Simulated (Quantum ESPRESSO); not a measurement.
# Atoms in CoTe₂

CoTe₂ in the cubic space group Pa3̄, with a = 6.157 Å. Cell and atoms were relaxed with PBEsol with D3(BJ) dispersion in Quantum ESPRESSO.

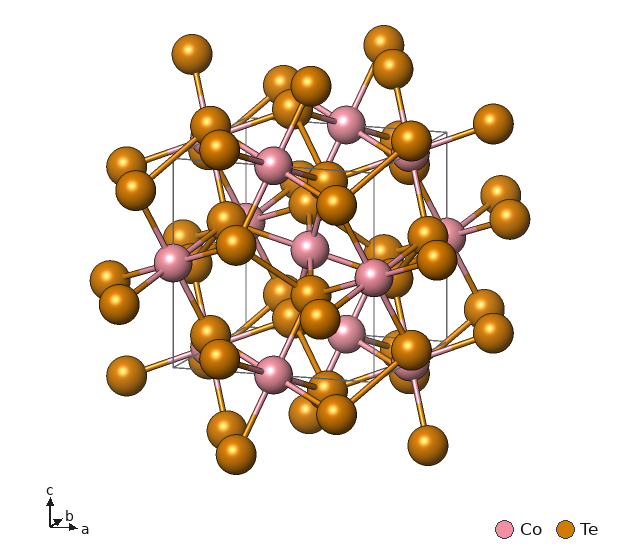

The frame is the conventional cell. Atoms beyond the cell are drawn where they complete the neighbours of those inside.

Around each Co lie six Te, at the corners of a distorted octahedron, 2.53 Å away. The CoTe₆ octahedra share corners with one another. Each Te is bound to three Co and one Te. The bonds link all atoms into one three-dimensional net.

The conventional cell holds 4 formula units in 233.4 Å³, which makes a density of 8.94 g/cm³. This is not the usual form of CoTe₂, which has the space group P3̄m1.

Measured cost: 34 min on 4 MPI ranks of Arm Neoverse N1, shared host (Quantum ESPRESSO's pw.x, cell relaxation, PBEsol+D3(BJ), spin-polarised, CoTe2, 12 atoms, k-mesh 4×4×4, cutoff 612.3 eV).

[This study's Quantum ESPRESSO runs used version 7.5.]
